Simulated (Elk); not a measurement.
# Collinear magnetic orders of CrPdO2 with Elk

Does CrPdO2 prefer parallel or opposed moments, or none?

Method: PBE with U = 3.50 eV on Cr d; all-electron APW+lo, Dirac cores, scalar-relativistic bands, in Elk 11.2.3 (patched build).

**What experiment says.**

For PdCrO2, delafossite (NaCl-flux-grown single crystal, zero field, 2 K), “Magnetic structure of the conductive triangular-lattice antiferromagnet PdCrO2” (2014, arxiv:1403.2804) gives, by single-crystal neutron diffraction, magnetic refinement: moment (ordered moment per Cr, 120-degree structure models (3) and (4)) 2.2 μB [model-dependent refined moment; no uncertainty given; coplanar and non-coplanar models …].

**1. Set-up**

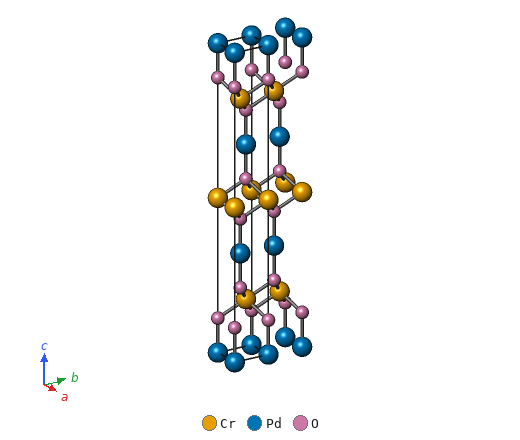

The starting structure, seen slightly off an axis (chromium orange, palladium blue, oxygen pink). 1×2×1 cells are drawn. This picture shows the conventional cell, with its axes. Some periodic images of atoms are drawn too.

The cell comes from a database of computed structures and need not be the stable phase.

**2. Run 1 (ferro +)**

Parallel moments need no larger cell; this start tests for a ferromagnetic state only. A Hubbard term is added for the open shell, at a value in common use.

The last three numbers of an atom's line are a seed field in its sphere. It points against the wanted moment and shrinks by the factor reducebf each loop.

elk.in reads:

```
tasks
  0

xctype
  20

rgkmax
  7.0

nempty
  8

swidth
  0.001837

reducebf
  0.6

epsengy
  1e-05

maxscl
  100

lmaxi
  3

lmaxo
  10

lmaxapw
  10

spinpol
  .true.

sppath
  './'

avec
  2.78178322832 1.60606329560 11.37501297425
  -2.78178322832 1.60606329560 11.37501297425
  0.00000000000 -3.21212659139 11.37501297425

atoms
  3
  'Cr.in'
  1
  0.5000000000 0.5000000000 0.5000000000   0.000000 0.000000 -0.300000
  'Pd.in'
  1
  0.0000000000 0.0000000000 0.0000000000   0.000000 0.000000 0.000000
  'O.in'
  2
  0.8886740900 0.8886740900 0.8886740900   0.000000 0.000000 0.000000
  0.1113259100 0.1113259100 0.1113259100   0.000000 0.000000 0.000000

ngridk
  10 10 10

dft+u
  1 1
  1 2 0.128623 0.000000
```

Command:

```console
OMP_NUM_THREADS=16 elk
```

Numbers of over 12 decimals in the logs are rounded to 6 here.

What it wrote:

```text
Warning(init1): few empty states an atom for a second variation :    8.000000000
 they are its basis, with spin, DFT+U, afieldc (12 by default), in Hartree-Fock and RDMFT; 30 and more for pressures

--- INFO.OUT ---
┌─────────────────────────┐
│ Elk code version 11.2.3 │
└─────────────────────────┘

All units are atomic (Hartree, Bohr, etc.)

┌─────────────────────────────────────────────────┐
│ Ground-state run starting from atomic densities │
└─────────────────────────────────────────────────┘

Lattice vectors :
   2.781783228       1.606063296       11.37501297
  -2.781783228       1.606063296       11.37501297
   0.000000000      -3.212126591       11.37501297

Reciprocal lattice vectors :
   1.129344883      0.6520275720      0.1841224364
  -1.129344883      0.6520275720      0.1841224364
 -0.4155244104E-17  -1.304055144      0.1841224363

Unit cell volume      :    304.9222337
Brillouin zone volume :   0.8134868044

Muffin-tin inner radius fraction :   0.1000000000E-01

Nuclei treated as point charges

Species : 1 (Cr)
 parameters loaded from : Cr.in
 name : chromium
 nuclear charge    :   -24.00000000
 electronic charge :    24.00000000
 atomic mass :    94783.09202
 muffin-tin radius :    2.242876965
 number of radial points in muffin-tin :    993
 inner part over the whole radius :   0.9901490982E-02
 number on inner part of muffin-tin    :    698
 approximate nuclear radius :   0.6987106690E-04
 number of mesh points to nuclear radius :    330
 atomic positions (lattice), magnetic fields (Cartesian) :
  1 :   0.00000000  0.00000000  0.00000000    0.00000000  0.00000000 -0.30000000

Species : 2 (Pd)
 parameters loaded from : Pd.in
 name : palladium
 nuclear charge    :   -46.00000000
 electronic charge :    46.00000000
 atomic mass :    193991.7927
 muffin-tin radius :    2.215318780
 number of radial points in muffin-tin :    993
 inner part over the whole radius :   0.9928259364E-02
 number on inner part of muffin-tin    :    704
 approximate nuclear radius :   0.8586907259E-04
 number of mesh points to nuclear radius :    357
 atomic positions (lattice), magnetic fields (Cartesian) :
  1 :   0.50000000  0.50000000  0.50000000    0.00000000  0.00000000  0.00000000

Species : 3 (O)
 parameters loaded from : O.in
 name : oxygen
 nuclear charge    :   -8.000000000
 electronic charge :    8.000000000
 atomic mass :    29165.12205
 muffin-tin radius :    1.433275229
 number of radial points in muffin-tin :    593
 inner part over the whole radius :   0.9934608249E-02
 number on inner part of muffin-tin    :    405
 approximate nuclear radius :   0.5115538663E-04
 number of mesh points to nuclear radius :    176
 atomic positions (lattice), magnetic fields (Cartesian) :
  1 :   0.38867409  0.38867409  0.38867409    0.00000000  0.00000000  0.00000000
  2 :  -0.38867409 -0.38867409 -0.38867409    0.00000000  0.00000000  0.00000000

Total number of atoms per unit cell :    4
Total muffin-tin volume :    117.4681634
 ratio of muffin-tin to unit cell volume :   0.3852397445

Spin treatment :
 spin-polarised
 global magnetic field (Cartesian) :    0.000000000       0.000000000       0.000000000
 collinear magnetisation in z-direction

Number of Bravais lattice symmetries :   12
Number of crystal symmetries         :   12
Crystal has inversion symmetry
Real symmetric eigensolver will be used

k-point grid :     10    10    10
k-point offset :    0.000000000       0.000000000       0.000000000
k-point set is reduced with full crystal symmetry group
Total number of k-points :      116

Muffin-tin radius times maximum |G+k| :    7.000000000
 using average radius
Maximum |G+k| for APW functions       :    3.822658045
Maximum (1/2)|G+k|²                   :    7.306357266
Maximum |G| for potential and density :    12.00000000
Constant for pseudocharge density :    7
 order of it for each species :   14  14  14
 order of it for pair densities of each species (exact exchange by exxq0 0: 18) :   14  14   4
Radial integration step length :    1

G-vector grid sizes :     48    48    48
Number of G-vectors :     8875

Maximum angular momentum used for
 APW functions            :   10
 outer part of muffin-tin :   10
 inner part of muffin-tin :    3

Total nuclear charge    :   -86.00000000
Total core charge       :    42.00000000
Total valence charge    :    44.00000000
Total excess charge     :    0.000000000
Total electronic charge :    86.00000000

Effective Wigner radius, rₛ :   0.9459481757

Number of empty states         :     32
Total number of valence states :    110
Total number of core states    :     42

Third-order local-orbitals added for an l without core states : T
Total number of local-orbitals :     57

Exchange-correlation functional :     20     0     0
 Perdew-Burke-Ernzerhof, Phys. Rev. Lett. 77, 3865 (1996)
 gradient requirement :    1
 generalised gradient approximation (GGA)

DFT+U calculation
 fully localised limit (FLL)
 see Phys. Rev. B 52, R5467 (1995)
 species : 1 (Cr), l = 2, U =   0.12862300, J =   0.00000000

Smearing type :    3
 Fermi-Dirac
Smearing width :   0.1837000000E-02
Effective electronic temperature (K) :    580.0787206

Mixing type :    3
 Broyden mixing, J. Phys. A: Math. Gen. 17, L317 (1984)

Kohn-Sham potential initialised from atomic data

┌──────────────────────────────┐
│ Self-consistent loop started │
└──────────────────────────────┘

┌─────────────────┐
│ Loop number : 1 │
└─────────────────┘

Energies :
 Fermi                       :     0.249004
 sum of occupied eigenvalues :     -3707.2997143336
 electron kinetic            :      6467.8813798218
 core electron kinetic       :      6178.2543090794
 Coulomb                     :     -12506.897563083
 Coulomb potential           :     -9940.0829117055
 nuclear-nuclear             :     -786.96953516410
 electron-nuclear            :     -13519.666022773
 Hartree                     :      1799.7379948537
 Madelung                    :     -7536.8561072306
 xc potential                :     -235.00977144075
 xc effective B-field        :    -0.89522269711392E-01
 external B-field            :      0.000000
 exchange                    :     -205.18834195235
 correlation                 :     -4.063324
 DFT+U                       :     0.158089
 electron entropic           :    -0.82838427611917E-03
 total energy                :     -6248.1105882875
 (external B-field energy excluded from total)

Density of states at Fermi energy :    77.45725066
 (states/Hartree/unit cell)

Estimated indirect band gap :   0.2602047817E-03
 from k-point 74 to k-point 36
Estimated direct band gap   :   0.2442359139E-02
 at k-point 43

Charges :
 core                        :    42.00000000
[...]
total calculated charge     :    86.00010058
 total charge                :    86.00000000
 error                       :   0.1005838682E-03

Moments :
 interstitial                :   0.1213995609
 muffin-tins
  species : 1 (Cr)
   atom 1                    :    2.010293250
  species : 2 (Pd)
   atom 1                    :  -0.6989948303E-01
  species : 3 (O)
   atom 1                    :  -0.1730014701E-02
   atom 2                    :  -0.1730014701E-02
 total in muffin-tins        :    1.936933738
 total moment                :    2.058333299

┌─────────────────┐
│ Loop number : 2 │
└─────────────────┘

Energies :
 Fermi                       :     0.254929
 sum of occupied eigenvalues :     -3707.6938303481
 electron kinetic            :      6469.5484989690
 core electron kinetic       :      6177.5178870495
 Coulomb                     :     -12509.760726881
 Coulomb potential           :     -9934.4602126078
 nuclear-nuclear             :     -786.96953516410
 electron-nuclear            :     -13531.081642405
 Hartree                     :      1808.2904506881
 Madelung                    :     -7542.5306205772
 xc potential                :     -242.67410850184
 xc effective B-field        :    -0.138311
 external B-field            :      0.000000
 exchange                    :     -205.33513463220
 correlation                 :     -4.059751
 DFT+U                       :     0.153865
 electron entropic           :    -0.57633599005060E-03
 total energy                :     -6249.4538244274
 (external B-field energy excluded from total)

Density of states at Fermi energy :    53.37011926
 (states/Hartree/unit cell)

Estimated indirect band gap :   0.9583801719E-03
 from k-point 109 to k-point 105
Estimated direct band gap   :   0.4305921873E-02
 at k-point 36

Charges :
 core                        :    42.00000000
 valence                     :    44.00000000
 interstitial                :    6.714781882
 muffin-tins (core leakage)
  species : 1 (Cr)
   atom 1                    :    22.06062250     ( -0.2194969877E-06)
  species : 2 (Pd)
   atom 1                    :    42.67699128     ( -0.4916035365E-06)
  species : 3 (O)
   atom 1                    :    7.273802169     (  0.5641928402E-06)
   atom 2                    :    7.273802169     (  0.5641928402E-06)
 total in muffin-tins        :    79.28521812
 total calculated charge     :    86.00009764
 total charge                :    86.00000000
 error                       :   0.9764022487E-04

Moments :
 interstitial                :   0.1955703715
 muffin-tins
  species : 1 (Cr)
   atom 1                    :    2.414161482
  species : 2 (Pd)
   atom 1                    :  -0.1487449964E-01
  species : 3 (O)
   atom 1                    :   0.1555706889E-01
   atom 2                    :   0.1555706889E-01
 total in muffin-tins        :    2.430401120
 total moment                :    2.625971492

RMS change in Kohn-Sham potential (target) :    2.617208071     (  0.1000000000E-05)
Absolute change in total energy (target)   :    1.343236140     (  0.1000000000E-04)

[... loops 3 to 26 left out ...]

┌──────────────────┐
│ Loop number : 27 │
└──────────────────┘

Energies :
 Fermi                       :     0.289628
 sum of occupied eigenvalues :     -3702.7173203353
 electron kinetic            :      6483.7640944517
 core electron kinetic       :      6177.3313349513
 Coulomb                     :     -12522.188371157
 Coulomb potential           :     -9912.9938240203
 nuclear-nuclear             :     -786.96953516410
 electron-nuclear            :     -13577.721275568
 Hartree                     :      1842.5024395748
 Madelung                    :     -7565.6914591468
 xc potential                :     -273.30077823084
 xc effective B-field        :    -0.186812
 external B-field            :      0.000000
 exchange                    :     -206.07838885906
 correlation                 :     -4.078849
 DFT+U                       :     0.176357
 electron entropic           :    -0.33622227055340E-03
 total energy                :     -6248.4054944908
 (external B-field energy excluded from total)

Density of states at Fermi energy :    32.58614482
 (states/Hartree/unit cell)

Estimated indirect band gap :   0.6765280996E-03
 from k-point 10 to k-point 71
Estimated direct band gap   :   0.3435898841E-02
 at k-point 106

Charges :
 core                        :    42.00000000
 valence                     :    44.00000000
 interstitial                :    6.256219388
 muffin-tins (core leakage)
  species : 1 (Cr)
   atom 1                    :    22.49787025     ( -0.2195053082E-06)
  species : 2 (Pd)
   atom 1                    :    43.95355691     ( -0.4992029758E-06)
  species : 3 (O)
   atom 1                    :    6.646176726     (  0.5837170494E-06)
   atom 2                    :    6.646176726     (  0.5837170494E-06)
 total in muffin-tins        :    79.74378061
 total calculated charge     :    86.00007654
 total charge                :    86.00000000
 error                       :   0.7653714080E-04

Moments :
 interstitial                :   0.1554988131
 muffin-tins
  species : 1 (Cr)
   atom 1                    :    2.821506788
  species : 2 (Pd)
   atom 1                    :  -0.6044131953E-01
  species : 3 (O)
   atom 1                    :  -0.2122306109E-01
   atom 2                    :  -0.2122306109E-01
 total in muffin-tins        :    2.718619347
 total moment                :    2.874118160

RMS change in Kohn-Sham potential (target) :   0.1808303332E-06 (  0.1000000000E-05)
Absolute change in total energy (target)   :   0.2766551916E-05 (  0.1000000000E-04)

Convergence targets achieved

┌──────────────────┐
│ Loop number : 28 │
└──────────────────┘

Energies :
 Fermi                       :     0.289628
 sum of occupied eigenvalues :     -3702.7173216569
 electron kinetic            :      6483.7640938011
 core electron kinetic       :      6177.3313349222
 Coulomb                     :     -12522.188371355
 Coulomb potential           :     -9912.9938228050
 nuclear-nuclear             :     -786.96953516410
 electron-nuclear            :     -13577.721277242
 Hartree                     :      1842.5024410514
 Madelung                    :     -7565.6914599526
 xc potential                :     -273.30078015101
 xc effective B-field        :    -0.186812
 external B-field            :      0.000000
 exchange                    :     -206.07838892261
 correlation                 :     -4.078849
 DFT+U                       :     0.176357
 electron entropic           :    -0.33620903650388E-03
 total energy                :     -6248.4054953855
 (external B-field energy excluded from total)

Density of states at Fermi energy :    32.58458401
 (states/Hartree/unit cell)

Estimated indirect band gap :   0.6765290630E-03
 from k-point 10 to k-point 71
Estimated direct band gap   :   0.3436534912E-02
 at k-point 106

Charges :
 core                        :    42.00000000
 valence                     :    44.00000000
 interstitial                :    6.256219288
 muffin-tins (core leakage)
  species : 1 (Cr)
   atom 1                    :    22.49787028     ( -0.2195049262E-06)
  species : 2 (Pd)
   atom 1                    :    43.95355699     ( -0.4992045533E-06)
  species : 3 (O)
   atom 1                    :    6.646176720     (  0.5837175481E-06)
   atom 2                    :    6.646176720     (  0.5837175481E-06)
 total in muffin-tins        :    79.74378071
 total calculated charge     :    86.00007654
 total charge                :    86.00000000
 error                       :   0.7653714616E-04

Moments :
 interstitial                :   0.1554988563
 muffin-tins
  species : 1 (Cr)
   atom 1                    :    2.821507181
  species : 2 (Pd)
   atom 1                    :  -0.6045070058E-01
  species : 3 (O)
   atom 1                    :  -0.2122331246E-01
   atom 2                    :  -0.2122331246E-01
 total in muffin-tins        :    2.718609856
 total moment                :    2.874108712

┌──────────────────────────────┐
│ Self-consistent loop stopped │
└──────────────────────────────┘

Wrote STATE.OUT
```

It took 8.4 min on 16 threads of Arm Neoverse V1, shared host; peak memory 1.8 GiB; 1.8 h of CPU time.

Spin moment in the muffin-tin sphere by atom:

| atom | spin moment in the muffin-tin sphere (μB) |
| --- | --- |
| Cr1 | 2.82 |
| Pd2 | -0.06 |
| O3 | -0.02 |
| O4 | -0.02 |

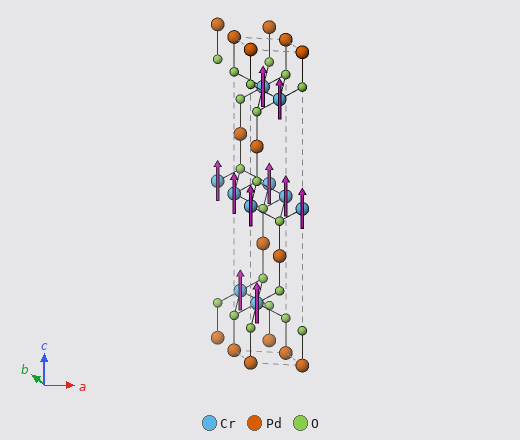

Spin moment in the muffin-tin sphere as arrows, the longest 2.82 μB. Up and down stand for the sign. Arrows give size and sign along the axis of quantisation, drawn up and down the page. 1×2×1 conventional cells are drawn. Some periodic images of atoms are drawn too.

Numbers from this step:

* density of states at the Fermi level: 1.197 states/eV/cell
* moment between the spheres: 0.1555 μB
* magnetization: 2.874 μB
* final state: ferromagnetic

After 28 cycles the largest moment stands at 2.82 μB.

(Part 1 of 2 ends here.)

[Logs and program files are shortened in this print: banners, set-up blocks, solver, clock and traceback lines can be left out without a mark of their own.]

[Logs are printed without paths, hosts, clocks, repeated set-up lines and the standing remarks that a program may print on its own settings, such as how far it seeks lower states.]

[Hosts, paths, dates, database ids (printed as entryN), source tags and the programs' standing remarks are cut or masked in the printed files.]

[Where a cell is said to come from a database of computed structures, the database is the Materials Project.]
